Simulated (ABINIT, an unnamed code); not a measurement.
# A GW chain in ABINIT: BeS (F-43m), part 2 of 3

Wanted: ground state, empty states, screening and self-energy for BeS (F-43m).

ABINIT 10.8.3.22 (patched build); PBE and many-body steps on it, plane waves. Known limits of the many-body steps: not at the basis limit; coarse k mesh.

So far. Step 2 (Ground state): The gap is indirect, with the least direct gap 2.55 eV higher.

The database entry behind the starting cell differs from later determinations by our own check (0.1 to 0.3 % short, probably kX units), so it need not match the best structure at ambient conditions.

## Step 3: Bands along the symmetry lines

Level of this step: DFT, PBE, plane waves, norm-conserving pseudopotentials (ABINIT).

The cheap functional maps the bands first; the places of the edges decide which points the dearer methods must see.

Input file run.abi:

```
acell 3*1.0 Angstrom
rprim 
  0.000000000000 2.425000000000 2.425000000000
  2.425000000000 -0.000000000000 2.425000000000
  2.425000000000 2.425000000000 -0.000000000000
ntypat 2
znucl 4 16
natom 2
typat 1 2
xred 
  0.000000000000 0.000000000000 0.000000000000
  0.250000000000 0.250000000000 0.250000000000
pp_dirpath "pseudos"
pseudos "Be.upf, S.upf"
ecut 38
iscf -2
irdden 1
kptopt 0
nkpt 50
kpt 
  0.00000000 0.00000000 0.00000000
  -0.06250000 -0.06250000 0.00000000
  -0.12500000 -0.12500000 0.00000000
  -0.18750000 -0.18750000 0.00000000
  -0.25000000 -0.25000000 0.00000000
  -0.31250000 -0.31250000 0.00000000
  -0.37500000 -0.37500000 0.00000000
  -0.43750000 -0.43750000 0.00000000
  -0.50000000 -0.50000000 0.00000000
  -0.48437500 -0.48437500 0.03125000
  -0.46875000 -0.46875000 0.06250000
  -0.45312500 -0.45312500 0.09375000
  -0.43750000 -0.43750000 0.12500000
  -0.42187500 -0.42187500 0.15625000
  -0.40625000 -0.40625000 0.18750000
  -0.39062500 -0.39062500 0.21875000
  -0.37500000 -0.37500000 0.25000000
  -0.37500000 0.00000000 0.37500000
  -0.32812500 0.00000000 0.32812500
  -0.28125000 0.00000000 0.28125000
  -0.23437500 0.00000000 0.23437500
  -0.18750000 0.00000000 0.18750000
  -0.14062500 0.00000000 0.14062500
  -0.09375000 0.00000000 0.09375000
  -0.04687500 0.00000000 0.04687500
  0.00000000 0.00000000 0.00000000
  0.00000000 0.00000000 0.06250000
  0.00000000 0.00000000 0.12500000
  0.00000000 0.00000000 0.18750000
  0.00000000 0.00000000 0.25000000
  0.00000000 0.00000000 0.31250000
  0.00000000 0.00000000 0.37500000
  0.00000000 0.00000000 0.43750000
  -0.00000000 -0.00000000 0.50000000
  -0.06250000 -0.03125000 0.46875000
  -0.12500000 -0.06250000 0.43750000
  -0.18750000 -0.09375000 0.40625000
  -0.25000000 -0.12500000 0.37500000
  -0.31250000 -0.15625000 0.34375000
  -0.37500000 -0.18750000 0.31250000
  -0.43750000 -0.21875000 0.28125000
  -0.50000000 -0.25000000 0.25000000
  -0.50000000 -0.28125000 0.21875000
  -0.50000000 -0.31250000 0.18750000
  -0.50000000 -0.34375000 0.15625000
  -0.50000000 -0.37500000 0.12500000
  -0.50000000 -0.40625000 0.09375000
  -0.50000000 -0.43750000 0.06250000
  -0.50000000 -0.46875000 0.03125000
  -0.50000000 -0.50000000 0.00000000
istwfk *1
nband 12
nbdbuf 2
tolwfr 1e-08
nstep 40
prtwf 0
prtvol 0
indata_prefix "in"
outdata_prefix "out"
tmpdata_prefix "tmp"
```

Command:

```bash
abinit run.abi > log
```

Numbers of over 12 decimals in the logs are rounded to 6 here.

The log of the run:

```text
.Version 10.8.3.22 of ABINIT. v10.8.2 released Aug 2026.

 Symmetries : space group F-4 3 m (#216); Bravais cF (face-center cubic)
[... echo of the input left out ...]
== DATASET  1 ==================================================================
-   mpi_nproc: 1, omp_nthreads: -1 (-1 if OMP is not activated)

--- !DatasetInfo
iteration_state: {dtset: 1, }
dimensions: {natom: 2, nkpt: 50, mband: 12, nsppol: 1, nspinor: 1, nspden: 1, mpw: 2180, }
cutoff_energies: {ecut:  38.0, pawecutdg:  -1.0, }
electrons: {nelect:   1.00000000E+01, charge:   0.00000000E+00, occopt:   1.00000000E+00, tsmear:   1.00000000E-02, }

 Real(R)+Recip(G) space primitive vectors, cartesian coordinates (Bohr,Bohr^-1):
 R(1)=  0.0000000  4.5825859  4.5825859  G(1)= -0.1091087  0.1091087  0.1091087
 R(2)=  4.5825859  0.0000000  4.5825859  G(2)=  0.1091087 -0.1091087  0.1091087
 R(3)=  4.5825859  4.5825859  0.0000000  G(3)=  0.1091087  0.1091087 -0.1091087
 Unit cell volume ucvol=  1.9246946E+02 bohr^3
 Angles (23,13,12)=  6.00000000E+01  6.00000000E+01  6.00000000E+01 degrees

 getcut: wavevector=  0.0000  0.0000  0.0000  ngfft=  36  36  36
         ecut(hartree)=     38.000   => boxcut(ratio)=   2.00180

--- Pseudopotential description ------------------------------------------------
- Be Generated using ONCVPSP code by D. R. Hamann
-  4.00000   4.00000  171031                  znucl, zion, pspdat
12 -101130 1 -1 1358                          pspcod,pspxc,lmax,lloc,mmax
     nproj     2     2     0
  pspatm : epsatm=    3.09777737
         --- l  ekb(1:nproj) -->
             0   -6.963791   -2.566656
             1   -2.597416   -0.573818
 pspatm: atomic psp has been read  and splines computed

- S Generated using ONCVPSP code by D. R. Hamann
- 16.00000   6.00000  171031                  znucl, zion, pspdat
12 -101130 2 -1 1146                          pspcod,pspxc,lmax,lloc,mmax
     nproj     2     2     2
  pspatm : epsatm=    9.01821529
         --- l  ekb(1:nproj) -->
             0    6.763951    0.574108
[...]
pspatm: atomic psp has been read  and splines computed

--------------------------------------------------------------------------------

================================================================================
 prteigrs : about to open file out_EIG
 Non-SCF case, kpt    1 (  0.00000  0.00000  0.00000), residuals and eigenvalues=
  5.03E-09  3.05E-09  1.37E-09  4.81E-09  6.29E-09  1.76E-09  2.63E-09  4.09E-09
  2.33E-09  4.48E-09  5.33E-09  1.71E-06
 -3.4963E+00 -3.6259E-01  1.4045E-01  1.4045E-01  1.4045E-01  3.4860E-01
  3.4860E-01  3.4860E-01  3.5691E-01  6.0540E-01  6.0540E-01  6.8921E-01
 Non-SCF case, kpt    2 ( -0.06250 -0.06250  0.00000), residuals and eigenvalues=
  2.80E-09  7.91E-09  3.81E-09  9.03E-09  9.62E-09  9.61E-09  3.35E-09  6.05E-09
  1.96E-09  4.30E-09  9.13E-09  4.83E-07
 -3.4963E+00 -3.6040E-01  1.3025E-01  1.3428E-01  1.3428E-01  3.4211E-01
[...]
Non-SCF case, kpt    3 ( -0.12500 -0.12500  0.00000), residuals and eigenvalues=
  7.04E-09  1.85E-09  4.99E-09  3.28E-09  4.45E-09  2.59E-09  2.36E-09  3.84E-09
  2.06E-09  4.54E-09  9.82E-09  1.06E-06
[...]
Non-SCF case, kpt   49 ( -0.50000 -0.46875  0.03125), residuals and eigenvalues=
[...]
Non-SCF case, kpt   50 ( -0.50000 -0.50000  0.00000), residuals and eigenvalues=
[...]
-3.4963E+00 -2.8364E-01 -4.3696E-02  4.3492E-02  4.3492E-02  2.5487E-01
  3.2119E-01  6.0865E-01  6.0865E-01  7.1239E-01  7.2915E-01  7.5343E-01

--- !ResultsGS
iteration_state: {dtset: 1, }
comment   : Summary of ground state results
lattice_vectors:
- [  0.0000000,   4.5825859,   4.5825859, ]
- [  4.5825859,  -0.0000000,   4.5825859, ]
- [  4.5825859,   4.5825859,  -0.0000000, ]
lattice_lengths: [   6.48076,    6.48076,    6.48076, ]
lattice_angles: [ 60.000,  60.000,  60.000, ] # degrees, (23, 13, 12)
lattice_volume:   1.9246946E+02
convergence: {deltae:  0.000E+00, res2:  0.000E+00, residm:  9.989E-09, diffor:  0.000E+00, }
etotal    :  -2.50699179E+01
entropy   :   0.00000000E+00
fermie    :   1.40452550E-01
cartesian_stress_tensor: null
pressure_GPa: null
xred      :
- [  0.0000E+00,   0.0000E+00,   0.0000E+00, Be]
- [  2.5000E-01,   2.5000E-01,   2.5000E-01,  S]
cartesian_forces: null
force_length_stats: {min: null, max: null, mean: null, }

 Integrated electronic density in atomic spheres:
 ------------------------------------------------
 Atom  Sphere_radius  Integrated_density
[...]
================================================================================

 ----iterations are completed or convergence reached----

 Mean square residual over all n,k,spin=   46.529E-10; max=  99.888E-10
 reduced coordinates (array xred) for    2 atoms
       0.000000000000      0.000000000000      0.000000000000
       0.250000000000      0.250000000000      0.250000000000

 cartesian coordinates (angstrom) at end:
[...]
length scales=  1.889726125908  1.889726125908  1.889726125908 bohr
              =  1.000000000000  1.000000000000  1.000000000000 angstroms
 prteigrs : about to open file out_EIG
 Eigenvalues (hartree) for nkpt=  50  k points:
 kpt#   1, nband= 12, wtk=  1.00000, kpt=  0.0000  0.0000  0.0000 (reduced coord)
[...]
kpt#   2, nband= 12, wtk=  1.00000, kpt= -0.0625 -0.0625  0.0000 (reduced coord)
[...]
kpt#   3, nband= 12, wtk=  1.00000, kpt= -0.1250 -0.1250  0.0000 (reduced coord)
[...]
kpt#  49, nband= 12, wtk=  1.00000, kpt= -0.5000 -0.4687  0.0313 (reduced coord)
  -3.49633   -0.28357   -0.04313    0.04219    0.04231    0.25804    0.32376    0.60522
   0.60548    0.70512    0.71640    0.75108
 kpt#  50, nband= 12, wtk=  1.00000, kpt= -0.5000 -0.5000  0.0000 (reduced coord)
  -3.49633   -0.28364   -0.04370    0.04349    0.04349    0.25487    0.32119    0.60865
   0.60865    0.71239    0.72915    0.75343

== END DATASET(S) ==============================================================
================================================================================

 -outvars: echo values of variables after computation  --------
            nband          12
             nkpt          50
          spgroup         216
 [... the other variables as echoed above ...]

 Calculation completed.
```

Numbers from this step:

* gap: 3.114 eV
* k of the valence top: 0, 0, 0
* k of the conduction bottom: -0.5, -0.5, 0
* least direct gap: 5.655 eV

The gap is 3.114 eV, as in the run before at this level.

Electronic bands along the path, in eV, zero at the top of the highest filled band; v1 is the highest filled band, c1 the lowest empty one:

| point | v4 | v3 | v2 | v1 | c1 | c2 | c3 | c4 |
| --- | --- | --- | --- | --- | --- | --- | --- | --- |
| Γ | -13.69 | 0.00 | 0.00 | 0.00 | 5.66 | 5.66 | 5.66 | 5.89 |
| X | -11.54 | -5.01 | -2.64 | -2.64 | 3.11 | 4.92 | 12.74 | 12.74 |
| U | -11.55 | -4.55 | -4.09 | -2.19 | 4.36 | 7.50 | 10.53 | 11.34 |
| jump to K | -11.55 | -4.55 | -4.09 | -2.19 | 4.36 | 7.50 | 10.53 | 11.34 |
| Γ | -13.69 | 0.00 | 0.00 | 0.00 | 5.66 | 5.66 | 5.66 | 5.89 |
| L | -12.08 | -5.78 | -1.03 | -1.03 | 5.48 | 6.55 | 6.55 | 11.22 |
| W | -11.49 | -4.24 | -3.86 | -3.34 | 6.46 | 8.08 | 8.44 | 8.84 |
| X | -11.54 | -5.01 | -2.64 | -2.64 | 3.11 | 4.92 | 12.74 | 12.74 |

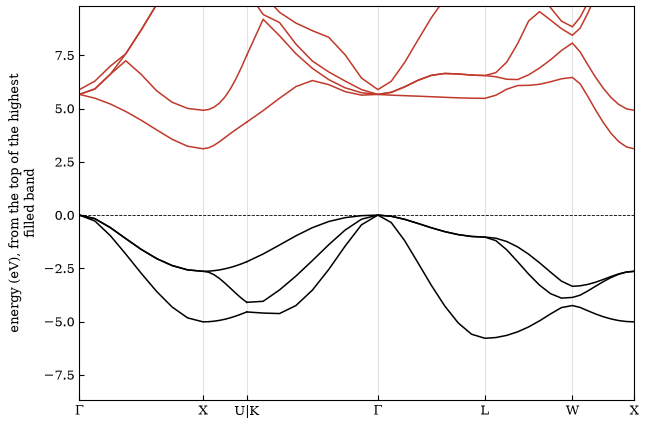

Electronic bands along the path; lines of filled and empty bands in two colours.

## Step 4: Empty states on the mesh, 4×4×4 mesh, 34 bands

The sums over transitions need many empty states on a uniform mesh; this step solves for them.

Input file run.abi:

```
acell 3*1.0 Angstrom
rprim 
  0.000000000000 2.425000000000 2.425000000000
  2.425000000000 -0.000000000000 2.425000000000
  2.425000000000 2.425000000000 -0.000000000000
ntypat 2
znucl 4 16
natom 2
typat 1 2
xred 
  0.000000000000 0.000000000000 0.000000000000
  0.250000000000 0.250000000000 0.250000000000
pp_dirpath "pseudos"
pseudos "Be.upf, S.upf"
ecut 38
ngkpt 4 4 4
nshiftk 1
shiftk 0 0 0
kptopt 1
chksymbreak 0
iscf -2
irdden 1
istwfk *1
nband 34
nbdbuf 4
tolwfr 1e-09
nstep 60
prtvol 0
indata_prefix "in"
outdata_prefix "out"
tmpdata_prefix "tmp"
```

Command:

```bash
abinit run.abi > log
```

The log of the run:

```text
.Version 10.8.3.22 of ABINIT. v10.8.2 released Aug 2026.

 Symmetries : space group F-4 3 m (#216); Bravais cF (face-center cubic)
[... echo of the input left out ...]
== DATASET  1 ==================================================================
-   mpi_nproc: 1, omp_nthreads: -1 (-1 if OMP is not activated)

--- !DatasetInfo
iteration_state: {dtset: 1, }
dimensions: {natom: 2, nkpt: 8, mband: 34, nsppol: 1, nspinor: 1, nspden: 1, mpw: 2180, }
cutoff_energies: {ecut:  38.0, pawecutdg:  -1.0, }
electrons: {nelect:   1.00000000E+01, charge:   0.00000000E+00, occopt:   1.00000000E+00, tsmear:   1.00000000E-02, }

 Real(R)+Recip(G) space primitive vectors, cartesian coordinates (Bohr,Bohr^-1):
 R(1)=  0.0000000  4.5825859  4.5825859  G(1)= -0.1091087  0.1091087  0.1091087
 R(2)=  4.5825859  0.0000000  4.5825859  G(2)=  0.1091087 -0.1091087  0.1091087
 R(3)=  4.5825859  4.5825859  0.0000000  G(3)=  0.1091087  0.1091087 -0.1091087
 Unit cell volume ucvol=  1.9246946E+02 bohr^3
 Angles (23,13,12)=  6.00000000E+01  6.00000000E+01  6.00000000E+01 degrees

 getcut: wavevector=  0.0000  0.0000  0.0000  ngfft=  36  36  36
         ecut(hartree)=     38.000   => boxcut(ratio)=   2.00180

--- Pseudopotential description ------------------------------------------------
- Be Generated using ONCVPSP code by D. R. Hamann
-  4.00000   4.00000  171031                  znucl, zion, pspdat
12 -101130 1 -1 1358                          pspcod,pspxc,lmax,lloc,mmax
     nproj     2     2     0
  pspatm : epsatm=    3.09777737
         --- l  ekb(1:nproj) -->
             0   -6.963791   -2.566656
             1   -2.597416   -0.573818
 pspatm: atomic psp has been read  and splines computed

- S Generated using ONCVPSP code by D. R. Hamann
- 16.00000   6.00000  171031                  znucl, zion, pspdat
12 -101130 2 -1 1146                          pspcod,pspxc,lmax,lloc,mmax
     nproj     2     2     2
  pspatm : epsatm=    9.01821529
         --- l  ekb(1:nproj) -->
             0    6.763951    0.574108
[...]
pspatm: atomic psp has been read  and splines computed

--------------------------------------------------------------------------------

================================================================================
 prteigrs : about to open file out_EIG
 Non-SCF case, kpt    1 (  0.00000  0.00000  0.00000), residuals and eigenvalues=
  7.65E-11  2.41E-10  1.14E-10  2.73E-10  5.32E-10  1.10E-10  1.85E-10  3.68E-10
  9.60E-11  1.27E-10  4.64E-10  4.06E-10  6.55E-11  5.51E-10  9.03E-10  1.07E-10
  1.80E-10  3.19E-10  7.08E-10  1.03E-10  1.01E-10  4.79E-10  3.46E-10  4.84E-10
[...]
1.24E-08  3.25E-10
 -3.4963E+00 -3.6259E-01  1.4045E-01  1.4045E-01  1.4045E-01  3.4860E-01
  3.4860E-01  3.4860E-01  3.5691E-01  6.0540E-01  6.0540E-01  6.8921E-01
  7.4886E-01  7.4886E-01  7.4886E-01  9.3957E-01  1.1893E+00  1.1893E+00
  1.1893E+00  1.3611E+00  1.3611E+00  1.3611E+00  1.4033E+00  1.4033E+00
  1.6207E+00  1.6207E+00  1.6207E+00  1.9593E+00  1.9593E+00  1.9593E+00
  1.9681E+00  1.9715E+00  1.9715E+00  2.0288E+00
 prteigrs : prtvol=0 or 1, do not print more k-points.

--- !ResultsGS
iteration_state: {dtset: 1, }
comment   : Summary of ground state results
lattice_vectors:
- [  0.0000000,   4.5825859,   4.5825859, ]
- [  4.5825859,  -0.0000000,   4.5825859, ]
- [  4.5825859,   4.5825859,  -0.0000000, ]
lattice_lengths: [   6.48076,    6.48076,    6.48076, ]
lattice_angles: [ 60.000,  60.000,  60.000, ] # degrees, (23, 13, 12)
lattice_volume:   1.9246946E+02
convergence: {deltae:  0.000E+00, res2:  0.000E+00, residm:  9.980E-10, diffor:  0.000E+00, }
etotal    :  -2.50699179E+01
entropy   :   0.00000000E+00
fermie    :   1.40452550E-01
cartesian_stress_tensor: null
pressure_GPa: null
xred      :
- [  0.0000E+00,   0.0000E+00,   0.0000E+00, Be]
- [  2.5000E-01,   2.5000E-01,   2.5000E-01,  S]
cartesian_forces: null
force_length_stats: {min: null, max: null, mean: null, }

 Integrated electronic density in atomic spheres:
 ------------------------------------------------
 Atom  Sphere_radius  Integrated_density
[...]
================================================================================

 ----iterations are completed or convergence reached----

 Mean square residual over all n,k,spin=   40.295E-11; max=  99.797E-11
 reduced coordinates (array xred) for    2 atoms
       0.000000000000      0.000000000000      0.000000000000
       0.250000000000      0.250000000000      0.250000000000

 cartesian coordinates (angstrom) at end:
    1      0.000000     0.000000     0.000000
    2      1.212500     1.212500     1.212500
 length scales=  1.889726125908  1.889726125908  1.889726125908 bohr
              =  1.000000000000  1.000000000000  1.000000000000 angstroms
 prteigrs : about to open file out_EIG
 Eigenvalues (hartree) for nkpt=   8  k points:
 kpt#   1, nband= 34, wtk=  0.01563, kpt=  0.0000  0.0000  0.0000 (reduced coord)
[...]
1.18935    1.18935    1.18935    1.36106    1.36106    1.36106    1.40327    1.40327
   1.62066    1.62066    1.62066    1.95925    1.95925    1.95925    1.96813    1.97148
   1.97148    2.02882
 prteigrs : prtvol=0 or 1, do not print more k-points.

== END DATASET(S) ==============================================================
================================================================================

 -outvars: echo values of variables after computation  --------
            nband          34
             nkpt           8
          spgroup         216
 [... the other variables as echoed above ...]

 Calculation completed.
```

Numbers from this step:

* gap: 3.114 eV
* k of the valence top: 0, 0, 0
* k of the conduction bottom: 0.5, 0.5, 0
* least direct gap: 5.664 eV
* k points computed: 8
* lowest point of the top converged band, above the valence top: 42.64 eV

On this mesh the gap is 3.114 eV.

## Step 5: Screening, 4×4×4 mesh, 30 bands, screening to 119.7 eV

The RPA dielectric matrix is built and inverted for each q.

This step: RPA screening on PBE, plane waves, norm-conserving pseudopotentials.

run.abi, as its differences from that of step 4:

```diff
@@ -20,10 +20,11 @@
 chksymbreak 0
-iscf -2
-irdden 1
 istwfk *1
-nband 34
-nbdbuf 4
-tolwfr 1e-09
-nstep 60
-prtvol 0
+occopt 1
+irdwfk 1
+optdriver 3
+nband 30
+ecuteps 4.4
+inclvkb 2
+awtr 1
+symchi 1
 indata_prefix "in"
```

Command:

```bash
abinit run.abi > log
```

The log of the run:

```text
.Version 10.8.3.22 of ABINIT. v10.8.2 released Aug 2026.

 Symmetries : space group F-4 3 m (#216); Bravais cF (face-center cubic)
[... echo of the input left out ...]
== DATASET  1 ==================================================================
-   mpi_nproc: 1, omp_nthreads: -1 (-1 if OMP is not activated)

--- !DatasetInfo
iteration_state: {dtset: 1, }
dimensions: {natom: 2, nkpt: 8, mband: 30, nsppol: 1, nspinor: 1, nspden: 1, mpw: 2180, }
cutoff_energies: {ecut:  38.0, pawecutdg:  -1.0, }
electrons: {nelect:   1.00000000E+01, charge:   0.00000000E+00, occopt:   1.00000000E+00, tsmear:   1.00000000E-02, }

 SCREENING: Calculation of the susceptibility and dielectric matrices

 Based on a program developped by R.W. Godby, V. Olevano, G. Onida, and L. Reining.
 Incorporated in ABINIT by V. Olevano, G.-M. Rignanese, and M. Torrent.
.Using double precision arithmetic ; gwpc =  8

[... cell and pseudopotentials left out ...]
--------------------------------------------------------------------------------

 ==== K-mesh for the wavefunctions ====
 Number of points in the irreducible wedge :     8
[... list of points left out ...]
 Together with 24 symmetry operations and time-reversal symmetry
 yields    64 points in the full Brillouin Zone.

 ==== Q-mesh for the screening function ====
 Number of points in the irreducible wedge :     8
[... list of points left out ...]
 Together with 24 symmetry operations and time-reversal symmetry
 yields    64 points in the full Brillouin Zone.

 setmesh: FFT mesh size selected  =    24x   24x   24
          total number of points  =        13824

 vcoul_init : cutoff-mode = AUXILIARY_FUNCTION
 q-points for optical limit:   1
     1)      0.000010    0.000020    0.000030

- screening: taking advantage of time-reversal symmetry
- Maximum band index for partially occupied states nbvw = 5
- Remaining bands to be divided among processors   nbcw = 25
- Number of bands treated by each node ~25

 Number of electrons calculated from density =   10.0000; Expected =   10.0000
 average of density, n =  0.051956
 r_s =    1.6625
 omega_plasma =   21.9874 [eV]

 calculating chi0 at frequencies [eV] :
  1    0.000000E+00    0.000000E+00
  2    0.000000E+00    2.198744E+01

--------------------------------------------------------------------------------
  q-point number  1        q = ( 0.000000, 0.000000, 0.000000) [r.l.u.]
--------------------------------------------------------------------------------
[... chi0 elements left out ...]
 For q-point:  0.000010 0.000020 0.000030
  dielectric constant =   5.7336
  dielectric constant without local fields =   6.6322

  Average fulfillment of the sum rule on Im[epsilon] for q-point    1 :     53.85  [%]
[... wings left out ...]
  q-point number  2        q = ( 0.250000, 0.000000, 0.000000) [r.l.u.]
--------------------------------------------------------------------------------
[... chi0 elements left out ...]
  Average fulfillment of the sum rule on Im[epsilon] for q-point    2 :     71.49  [%]

 [... 6 further q-points ...]
```

Numbers from this step:

```
ε∞ with local fields, on this mesh, along the program's q direction : 5.734
the same without local fields                                       : 6.632
plasma frequency                                                    : 21.99 eV
plane waves in the screening matrix                                 : 65
```

Local fields lower ε∞ by 14 %. On a Γ-centred mesh this coarse the value itself is usually too large, while a short band sum pulls it down.

(Continued in part 3 of 3.)

[Paths, hosts, dates, memory and timing lines, banners, echoed tables and standing remarks are left out of the program output.]

[Logs are printed without paths, hosts, clocks, repeated set-up lines and the standing remarks that a program may print on its own settings, such as how far it seeks lower states.]

[Runs of the session that timed out or met a known fault of the program may be left out.]

[Hosts, paths, dates, database ids (printed as entryN), source tags and the programs' standing remarks are cut or masked in the printed files.]

[G0W0 gaps are taken among the corrected bands and points alone; a level outside them can change the order at an edge.]

[Where the unnamed code stands beside ABINIT at settings called matched, ABINIT's density can come from a denser mesh and the files from another edition; pairs whose starting gaps differed by over 0.03 eV were left out, so agreement reads better than it is.]
